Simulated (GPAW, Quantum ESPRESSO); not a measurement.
# O K-edge XANES of LaGaO3 (Pm-3m), part 3 of 4

Do two independent programs agree on the O K edge of LaGaO3 (Pm-3m)? The same cell and functional are run with XSpectra and with GPAW.

Quantum ESPRESSO 7.5 and GPAW 26.7.0; core-hole supercells, plane-wave PAW LDA.

So far. Step 8 (Spectrum with FCH, O atom 3 (Quantum ESPRESSO)): The hole costs E(hole) − E(ground) = 520.53 eV, and the lowest empty level of the hole cell lies at 13.76 eV, which puts the zero at 534.28 eV. One term is added: -8.83 eV, since the hole is spin-paired here and a spin-polarised one costs that much less in the free atom (computed apart). The photon energy is then 525.45 eV.

## Step 9: Another broadening

Level of this step: X-ray absorption near-edge structure, plane-wave PAW LDA, one-electron final states by a Lanczos continued fraction (Quantum ESPRESSO).

The final state's lifetime shortens with energy, so measured features broaden above the edge; the saved Lanczos coefficients are redrawn with a width that grows.

File xspectra_plot.in:

```
&input_xspectra
   calculation='xanes_dipole', edge='K'
   prefix='x', outdir='tmp', xiabs=3, xe0=12.4764
   xonly_plot=.true., x_save_file='xanes.sav'
   xniter=3000, xcheck_conv=20, xerror=0.005
   xcoordcrys=.false., xepsilon(1)=1, xepsilon(2)=0, xepsilon(3)=0
/
&plot
   xnepoint=413, xemin=-10, xemax=45, terminator=.true., cut_occ_states=.true.
   gamma_mode='variable', gamma_energy(1)=4, gamma_energy(2)=25, gamma_value(1)=0.3, gamma_value(2)=2.5
/
&pseudos
   filecore='../O.wfc'
/
&cut_occ
   cut_desmooth=0.1, cut_stepl=0.05, cut_stepu=0.05, cut_ierror=1e-5
/
6 6 6 0 0 0
```

Run with:

```bash
$ OMP_NUM_THREADS=1 xspectra.x -in xspectra_plot.in > xspectra_plot.out
```

Numbers of over 12 decimals in the logs are rounded to 6 here.

The log of the run:

```text
     [... banner and references ...]
Reading input_file
     -------------------------------------------------------------------------

     calculation: xanes_dipole

     xonly_plot: TRUE
        => only the spectrum plot

     main plot parameters:
        cut_occ_states: TRUE
        gamma_mode:  variable
        -> first, constant up to point ( 4.00, 0.30) [eV]
        -> then, linear up to point (25.00, 2.50) [eV]
        -> finally, constant up to xemax
        xemin [eV]: -10.00
        xemax [eV]:  45.00
        xnepoint:  413
[...]
xemin [eV]: -10.00
        xemax [eV]:  45.00
        xnepoint:  413
        energy-dependent broadening parameter:
         -> first, constant up to point ( 4.00, 0.30) [eV]
         -> then, linear up to point (25.00, 2.50) [eV]
         -> finally, constant up to xemax
        Core level energy [eV]:  -543.1
         (from electron binding energy of neutral atoms in X-ray data booklet)

     Cross-section successfully written in xanes.dat

     -------------------------------------------------------------------------
                                END JOB XSpectra
     -------------------------------------------------------------------------
[key lines of the parts left out:]
Fermi level [eV]:  11.1966
```

Run time: 5.6 s. Hardware: 1 MPI rank of Arm Neoverse V1, shared host; peak memory 0.05 GiB.

With a Lorentzian half width 0.3 eV up to 4 eV, rising linearly to 2.5 eV at 25 eV (counted from xe0, 1.3 eV below the zero used here), the maxima are 3.4 eV (2.60), 8.9 eV (1.60) and 18.9 eV (0.63).

## Step 10: Supercell with XCH, O atom 3 (Quantum ESPRESSO)

The holes are 5.5 Å apart. The excited electron is kept in the cell, where it fills the lowest empty states and screens the hole.

Changed against the first core-hole run: core hole to XCH.

File scf.in:

```
&control
   calculation='scf', prefix='x', pseudo_dir='../pp', outdir='tmp', tprnfor=.true.
/
&system
   ibrav=0, nat=10, ntyp=4, nbnd=53
   ecutwfc=75, ecutrho=560
   occupations='smearing', smearing='gaussian', degauss=0.003
/
&electrons
   conv_thr=1.0e-07, electron_maxstep=120
   mixing_beta=0.5
/
ATOMIC_SPECIES
La 1.0 La.lda-spfn-kjpaw.UPF
Ga 1.0 Ga.lda-dnl-kjpaw.UPF
O0 1.0 O.lda-n-kjpaw-1sch.UPF
O 1.0 O.lda-n-kjpaw.UPF
CELL_PARAMETERS angstrom
  3.91345600 0.00000000 3.91345600
  0.00000000 3.91345600 3.91345600
  -3.91345600 0.00000000 3.91345600
ATOMIC_POSITIONS crystal
La   0.25000000 0.50000000 0.75000000
La   0.75000000 0.50000000 0.25000000
Ga   0.00000000 0.00000000 0.00000000
Ga   0.50000000 0.00000000 0.50000000
O0   0.25000000 0.00000000 0.75000000
O    0.75000000 0.00000000 0.25000000
O    0.25000000 0.00000000 0.25000000
O    0.75000000 0.00000000 0.75000000
O    0.75000000 0.50000000 0.75000000
O    0.25000000 0.50000000 0.25000000
K_POINTS automatic
5 5 5 0 0 0
```

Run with:

```bash
$ OMP_NUM_THREADS=1 mpirun --oversubscribe --bind-to none -np 4 pw.x -nk 4 -in scf.in > scf.out
```

The log of the run:

```text
     [... banner and references ...]
[banner, memory and clock lines left out]
using ibrav=0 with symmetry is DISCOURAGED, use correct ibrav instead

     G-vector sticks info

     bravais-lattice index     =            0
     lattice parameter (alat)  =      10.4586  a.u.
     unit-cell volume          =     808.9245 (a.u.)^3
     number of atoms/cell      =           10
     number of atomic types    =            4
     number of electrons       =        85.00
     number of Kohn-Sham states=           53
     kinetic-energy cutoff     =      75.0000  Ry
     charge density cutoff     =     560.0000  Ry
     scf convergence threshold =      1.0E-07
     mixing beta               =       0.5000
     number of iterations used =            8  plain     mixing
     Exchange-correlation= SLA  PZ   NOGX NOGC
                           (   1   1   0   0   0   0   0)

     celldm(1)=  10.458618  celldm(2)=   0.000000  celldm(3)=   0.000000
     celldm(4)=   0.000000  celldm(5)=   0.000000  celldm(6)=   0.000000

     crystal axes: (cart. coord. in units of alat)
               a(1) = (   0.707107   0.000000   0.707107 )
               a(2) = (   0.000000   0.707107   0.707107 )
               a(3) = (  -0.707107   0.000000   0.707107 )

     reciprocal axes: (cart. coord. in units 2 pi/alat)
               b(1) = (  0.707107 -0.707107  0.707107 )
               b(2) = (  0.000000  1.414214 -0.000000 )
               b(3) = ( -0.707107 -0.707107  0.707107 )

     PseudoPot. #1 for La:     Pseudo is Projector augmented-wave + core cor, Zval = 11.0

     PseudoPot. #2 for Ga:     Pseudo is Projector augmented-wave + core cor, Zval = 13.0

[...]
ethr =  1.21E-10,  avg # of iterations =  3.7

     End of self-consistent calculation

          k = 0.0000 0.0000 0.0000 (  8801 PWs)   bands (ev):

   -19.2946 -19.1283 -10.1751  -6.3597  -5.3152  -5.2825  -5.2825  -5.0622
    -3.5157  -3.5157  -3.3323  -2.8856  -2.8856  -2.8006  -2.1358  -1.9360
    -1.6433  -1.6433  -1.6049  -1.6049  -1.5671  -1.5230  -0.7735  -0.5147
     1.7495   4.8804   4.9092   4.9092   6.9702   6.9702   9.0274   9.0566
     9.3889   9.3889   9.7054  10.2896  10.2896  10.8154  10.9209  11.0428
    11.0428  11.0504  13.6714  14.3330  14.4393  15.5914  15.5915  15.6398
    15.7166  15.7823  15.7824  15.8575  15.8583

     [... bands of 17 further k-points ...]

     the Fermi energy is    15.1855 ev

!    total energy              =   -1691.34488855 Ry
     total all-electron energy =    -42572.809506 Ry
     estimated scf accuracy    <       0.00000006 Ry
     smearing contrib. (-TS)   =      -0.00027857 Ry
     internal energy E=F+TS    =   -1691.34460997 Ry

     The total energy is F=E-TS. E is the sum of the following terms:
     one-electron contribution =    -233.53855423 Ry
     hartree contribution      =     195.99518165 Ry
     xc contribution           =    -276.43213256 Ry
     ewald contribution        =    -484.84798197 Ry
     one-center paw contrib.   =    -892.52112286 Ry

     convergence has been achieved in  17 iterations

     Forces acting on atoms (cartesian axes, Ry/au):

     atom    1 type  1   force =     0.00000000    0.00000000   -0.00000000
     atom    2 type  1   force =     0.00000000    0.00000000   -0.00000000
     atom    3 type  2   force =    -0.10264709   -0.00000000    0.00000000
[...]
atom    9 type  4   force =    -0.00000000    0.00000000   -0.00000000
     atom   10 type  4   force =     0.00000000    0.00000000   -0.00000000

     Total force =     0.145165     Total SCF correction =     0.000235

     XML data file, charge density, pseudopotentials, collected wavefunctions
```

Wall time 2.3 min (4 MPI ranks); peak memory 0.64 GiB.

Energy with the hole: -579232.581 eV, cores included.

## Step 11: Excitation energy, O atom 3 (Quantum ESPRESSO)

With the excited electron kept in the cell the system stays neutral, and the energy difference is an excitation energy by itself. In a small cell that electron takes up a good share of the lowest empty band, or all of one, which shifts the value from the true onset.

The total-energy difference is 535.31 eV. With the free-atom term of -8.83 eV for this edge, the photon energy is 526.48 eV.

## Step 12: Ground state of the crystal (GPAW)

The second program starts from its own ground state, on the same cell and functional.

File scf.py:

```python
import numpy as np
from ase import Atoms
from ase.parallel import parprint, paropen
from gpaw import GPAW, PW, FermiDirac, Mixer, MixerDif, setup_paths
from gpaw.test import gen
setup_paths.insert(0, '.')
gen('O', name='nch1s', xcname='LDA', corehole=(1, 0, 0), write_xml=True)
from gpaw.mpi import world
world.barrier()

atoms = Atoms('LaGaO3',
    cell=[[3.913456, 0, 0],
     [0, 3.913456, 0],
     [0, 0, 3.913456]],
    scaled_positions=[[0.5, 0.5, 0.5],
     [0, 0, 0],
     [0.5, 0, 0],
     [0, 0, 0.5],
     [0, 0.5, 0]],
    pbc=True)
atoms.calc = calc = GPAW(legacy_gpaw=True, mode=PW(500, force_complex_dtype=True), xc='LDA', setups={2: 'nch1s'},
    kpts={'size': (6, 6, 6), 'gamma': True}, occupations=FermiDirac(0.05),
    charge=0, mixer=Mixer(0.1, 5, 50), maxiter=150,
    convergence={'density': 0.0001, 'eigenstates': 1e-6}, txt='scf.txt')
energy = atoms.get_potential_energy() + calc.get_reference_energy()
ef = calc.get_fermi_level()
out = dict(energy=energy, fermi=ef, forces=atoms.get_forces().tolist())
parprint(f'all-electron energy {energy:.4f} eV, Fermi level {ef:.4f} eV')
ev = np.array([[calc.get_eigenvalues(k, s) for k in range(len(calc.get_ibz_k_points()))] for s in range(calc.get_number_of_spins())])
out['homo'], out['lumo'], out['counts'] = ev[ev < ef].max(), ev[ev > ef].min(), sorted(set((ev < ef).sum((0, 2)).tolist()))
out['filled'] = (ev[:, 0] < ef).sum(1).tolist()
import json
with paropen('out.json', 'w') as f:
    json.dump(out, f)
```

Run with:

```bash
$ OMP_NUM_THREADS=1 mpirun -n 4 gpaw python scf.py
```

The log of the run:

```text
Input parameters:
  convergence: {density: 0.0001,
                eigenstates: 1e-06}
  kpts: {gamma: True,
         size: (6, 6, 6)}
  maxiter: 150
  mixer: {backend: pulay,
          beta: 0.1,
          method: separate,
          nmaxold: 5,
          weight: 50}
  mode: {ecut: 500.0,
         force_complex_dtype: True,
         name: pw}
  occupations: {fixmagmom: False,
                name: fermi-dirac,
[...]
2s(2) :    -0.872866     1.079797
*s    :     0.127134
2p(4) :    -0.337925     0.876472
*p    :     0.662075
*d    :     0.000000
--------------------------------

Diagonalizing with gridspacing h=0.050

state   all-electron     PAW
-------------------------------
2s:      -0.872866    -0.873954
2p:      -0.337925    -0.341740
*d:                    0.050276
*f:                    0.077289
-------------------------------
all-electron energy -289869.6257 eV, Fermi level 9.8633 eV
[key lines of the parts left out:]
Converged after 25 iterations.
Dipole moment: (-0.000000, -0.000000, -0.000000) |e|*Ang
Free energy:    -39.222507
Fermi level: 9.86331
```

The mesh shows a gap of 3.26 eV, so the hole is first treated in a charged cell, without the excited electron.

## Step 13: Spectrum without a core hole, O atom 3 (GPAW)

Without a hole the spectrum is the empty density of states of the right symmetry on the absorber, weighted by matrix elements. It needs only the small cell and serves as the baseline. The data set with a hole of occupation 0 only carries the core orbital.

File xas.py:

```python
import numpy as np
from ase import Atoms
from ase.parallel import parprint, paropen
from gpaw import GPAW, PW, FermiDirac, Mixer, MixerDif, setup_paths
from gpaw.test import gen
setup_paths.insert(0, '.')
gen('O', name='nch1s', xcname='LDA', corehole=(1, 0, 0), write_xml=True)
from gpaw.mpi import world
world.barrier()

atoms = Atoms('LaGaO3',
    cell=[[3.913456, 0, 0],
     [0, 3.913456, 0],
     [0, 0, 3.913456]],
    scaled_positions=[[0.5, 0.5, 0.5],
     [0, 0, 0],
     [0.5, 0, 0],
     [0, 0, 0.5],
     [0, 0.5, 0]],
    pbc=True)
atoms.calc = calc = GPAW(legacy_gpaw=True, mode=PW(500, force_complex_dtype=True), xc='LDA', setups={2: 'nch1s'},
    kpts={'size': (6, 6, 6), 'gamma': True}, occupations=FermiDirac(0.02),
    charge=0, mixer=Mixer(0.1, 5, 50), maxiter=150,
    convergence={'density': 0.0001, 'eigenstates': 1e-6}, txt='scf.txt')
energy = atoms.get_potential_energy() + calc.get_reference_energy()
ef = calc.get_fermi_level()
out = dict(energy=energy, fermi=ef, forces=atoms.get_forces().tolist())
parprint(f'all-electron energy {energy:.4f} eV, Fermi level {ef:.4f} eV')
ev = np.array([[calc.get_eigenvalues(k, s) for k in range(len(calc.get_ibz_k_points()))] for s in range(calc.get_number_of_spins())])
out['homo'], out['lumo'], out['counts'] = ev[ev < ef].max(), ev[ev > ef].min(), sorted(set((ev < ef).sum((0, 2)).tolist()))
out['filled'] = (ev[:, 0] < ef).sum(1).tolist()

from ase.units import Ha
from gpaw.xas import dipole_matrix_elements
nb = int(calc.get_number_of_electrons() / 2) + 44
top = nb
nscf = calc.fixed_density(kpts={'size': (6, 6, 6), 'gamma': True},
    convergence={'eigenstates': 1.0}, txt='nscf.txt')
nscf.diagonalize_full_hamiltonian(nbands=nb)
cell = atoms.cell.array
ops = [cell.T @ U.T @ np.linalg.inv(cell.T) for U in nscf.wfs.kd.symmetry.op_scc]
filled = [16]  # bands filled in the ground state, by spin
E = np.arange(-25, 34, 0.1)
fwhm = np.interp(E, [4, 25], [0.9, 3.5])
Y, X, zero, highest = 0, 0, 1e9, 1e9
for spin in range(nscf.get_number_of_spins()):
    wfs = nscf.wfs
    mine = wfs.bd.get_slice()  # this rank's bands
    A = dipole_matrix_elements(wfs.setups[2])
    eps = np.zeros((wfs.kd.nibzkpts, nb))
    d = np.zeros((3, A.shape[1], wfs.kd.nibzkpts, nb), complex)
    for kpt in wfs.kpt_u:
        if kpt.s == spin and 2 in kpt.P_ani:
            eps[kpt.k, mine] = kpt.eps_n * Ha
            d[:, :, kpt.k, mine] = (kpt.weight * wfs.nspins / 2) ** 0.5 * np.inner(A, kpt.P_ani[2])
    world.sum(eps)
    world.sum(d)
    T = np.einsum('amkn,bmkn->abkn', d, d.conj()).real
    T = sum(np.einsum('ai,ijkn,bj->abkn', R, T, R) for R in ops) / len(ops)
    empty = np.ones_like(eps, bool) & (np.arange(nb) >= filled[spin])
    zero, highest = min(zero, eps[empty].min()), min(highest, eps[:, top - 1].min())
    lines = [(eps, T, empty)] if spin == 0 else lines + [(eps, T, empty)]
for eps, T, empty in lines:
    f = np.einsum('aakn->akn', T).reshape(3, -1)
    x = eps.ravel() - zero
    w = np.interp(x, E, fwhm) / 2.35482
    g = np.exp(-0.5 * ((E[:, None] - x) / w) ** 2) / (w * (2 * np.pi) ** 0.5)
    Y = Y + (f * empty.ravel()) @ g.T
    X = X + (f * ~empty.ravel()) @ g.T
out.update(E=E.round(2).tolist(), xas=Y.tolist(), xes=X.tolist(), zero=zero, valid=highest - zero, nk=len(eps), nb=nb)
for i in range(0, len(E), 10):
    parprint(f'{E[i]:7.2f}', *(f'{v:10.3e}' for v in Y[:, i]))
import json
with paropen('out.json', 'w') as f:
    json.dump(out, f)
```

Run with:

```bash
$ OMP_NUM_THREADS=1 mpirun -n 4 gpaw python xas.py
```

The log of the run:

```text
Input parameters:
  convergence: {density: 0.0001,
                eigenstates: 1e-06}
  kpts: {gamma: True,
         size: (6, 6, 6)}
  maxiter: 150
  mixer: {backend: pulay,
          beta: 0.1,
          method: separate,
          nmaxold: 5,
          weight: 50}
  mode: {ecut: 500.0,
         force_complex_dtype: True,
         name: pw}
  occupations: {fixmagmom: False,
                name: fermi-dirac,
[...]
*p    :     0.662075
*d    :     0.000000
--------------------------------

Diagonalizing with gridspacing h=0.050

state   all-electron     PAW
-------------------------------
2s:      -0.872866    -0.873954
2p:      -0.337925    -0.341740
*d:                    0.050276
*f:                    0.077289
-------------------------------
all-electron energy -289869.6257 eV, Fermi level 10.1967 eV
[...]
32.00  5.699e-06  6.046e-05  6.046e-05
  33.00  2.775e-06  3.151e-05  3.151e-05
[key lines of the parts left out:]
Converged after 25 iterations.
Dipole moment: (-0.000000, -0.000000, -0.000000) |e|*Ang
Free energy:    -39.222507
Fermi level: 10.19671
```

The O K spectrum, O atom 3, no core hole (energy from the lowest empty level; intensity scaled to a mean of 1 over the first 20 eV):

```tsv
E (eV)	intensity
-2.0	0.00
-0.5	0.00
1.0	0.61
2.5	1.16
4.0	2.53
5.5	0.59
7.0	0.64
8.5	1.33
10.0	1.70
11.5	1.63
13.0	1.22
14.5	0.44
16.0	0.37
17.5	0.59
19.0	0.69
20.5	0.62
22.0	0.60
23.5	0.65
25.0	0.59
26.5	0.51
```

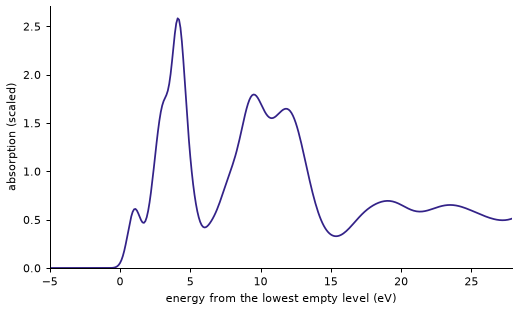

The O K edge, O atom 3, no core hole: main maxima at 4.1, 9.5 and 11.8 eV.

Main maxima below 24 eV (height): 1.1 eV (0.61), 4.1 eV (2.58), 9.5 eV (1.79), 11.8 eV (1.65), 19.0 eV (0.69) and 23.5 eV (0.65). 

The same matrix elements for filled bands give the O K emission of O atom 3 (ground-state approximation; energy from the lowest empty level, largest value 1):

```tsv
E (eV)	emission
-24.0	0.00
-22.5	0.00
-21.0	0.00
-19.5	0.00
-18.0	0.00
-16.5	0.00
-15.0	0.00
-13.5	0.00
-12.0	0.00
-10.5	0.04
-9.0	0.09
-7.5	0.19
-6.0	0.53
-4.5	0.85
-3.0	0.25
-1.5	0.00
0.0	0.00
1.5	0.00
3.0	0.00
```

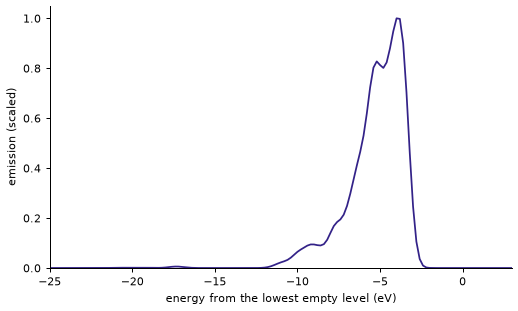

X-ray emission from the filled bands.

Emission maxima: -4.0 eV (1.00).

## Step 14: Supercell without a hole, the energy reference (GPAW)

Total energies of two programs can't be mixed, so the cell and mesh of GPAW's hole run get a reference energy of their own.

scf.py, as its differences from that of step 12:

```diff
@@ -10,14 +10,19 @@
 
-atoms = Atoms('LaGaO3',
-    cell=[[3.913456, 0, 0],
-     [0, 3.913456, 0],
-     [0, 0, 3.913456]],
-    scaled_positions=[[0.5, 0.5, 0.5],
+atoms = Atoms('La2Ga2O6',
+    cell=[[3.913456, 0, 3.913456],
+     [0, 3.913456, 3.913456],
+     [-3.913456, 0, 3.913456]],
+    scaled_positions=[[0.25, 0.5, 0.75],
+     [0.75, 0.5, 0.25],
      [0, 0, 0],
-     [0.5, 0, 0],
-     [0, 0, 0.5],
-     [0, 0.5, 0]],
+     [0.5, 0, 0.5],
+     [0.25, 0, 0.75],
+     [0.75, 0, 0.25],
+     [0.25, 0, 0.25],
+     [0.75, 0, 0.75],
+     [0.75, 0.5, 0.75],
+     [0.25, 0.5, 0.25]],
     pbc=True)
-atoms.calc = calc = GPAW(legacy_gpaw=True, mode=PW(500, force_complex_dtype=True), xc='LDA', setups={2: 'nch1s'},
-    kpts={'size': (6, 6, 6), 'gamma': True}, occupations=FermiDirac(0.05),
+atoms.calc = calc = GPAW(legacy_gpaw=True, mode=PW(500, force_complex_dtype=True), xc='LDA', setups={4: 'nch1s'},
+    kpts={'size': (5, 5, 5), 'gamma': True}, occupations=FermiDirac(0.02),
     charge=0, mixer=Mixer(0.1, 5, 50), maxiter=150,
```

Run with:

```bash
$ OMP_NUM_THREADS=1 mpirun -n 4 gpaw python scf.py
```

The log of the run:

```text
Input parameters:
  convergence: {density: 0.0001,
                eigenstates: 1e-06}
  kpts: {gamma: True,
         size: (5, 5, 5)}
  maxiter: 150
  mixer: {backend: pulay,
          beta: 0.1,
          method: separate,
          nmaxold: 5,
          weight: 50}
  mode: {ecut: 500.0,
         force_complex_dtype: True,
         name: pw}
  occupations: {fixmagmom: False,
                name: fermi-dirac,
[...]
2s(2) :    -0.872866     1.079797
*s    :     0.127134
2p(4) :    -0.337925     0.876472
*p    :     0.662075
*d    :     0.000000
--------------------------------

Diagonalizing with gridspacing h=0.050

state   all-electron     PAW
-------------------------------
2s:      -0.872866    -0.873954
2p:      -0.337925    -0.341740
*d:                    0.050276
*f:                    0.077289
-------------------------------
all-electron energy -579739.2512 eV, Fermi level 9.2629 eV
[key lines of the parts left out:]
Converged after 27 iterations.
Dipole moment: (-0.000000, -0.000000, -0.000000) |e|*Ang
Free energy:    -78.444736
Fermi level: 9.26293
```

Reference energy: -579739.251 eV with the cores included.

(Continued in part 4 of 4.)

[Banner, clock and machine lines of the logs are left out without a mark of their own.]

[Logs are printed without paths, hosts, clocks, repeated set-up lines and the standing remarks that a program may print on its own settings, such as how far it seeks lower states.]

[Hosts, paths, dates, database ids (printed as entryN), source tags and the programs' standing remarks are cut or masked in the printed files.]

[Lists of maxima count a maximum above −3 eV only where it reaches 4 % of the highest in the window and stands out from its surroundings by 2 % of it (1.5 % where it reaches 55 %); shoulders and weaker maxima are passed over, and of the rest the first, up to two pre-edge ones and the few strongest are named.]
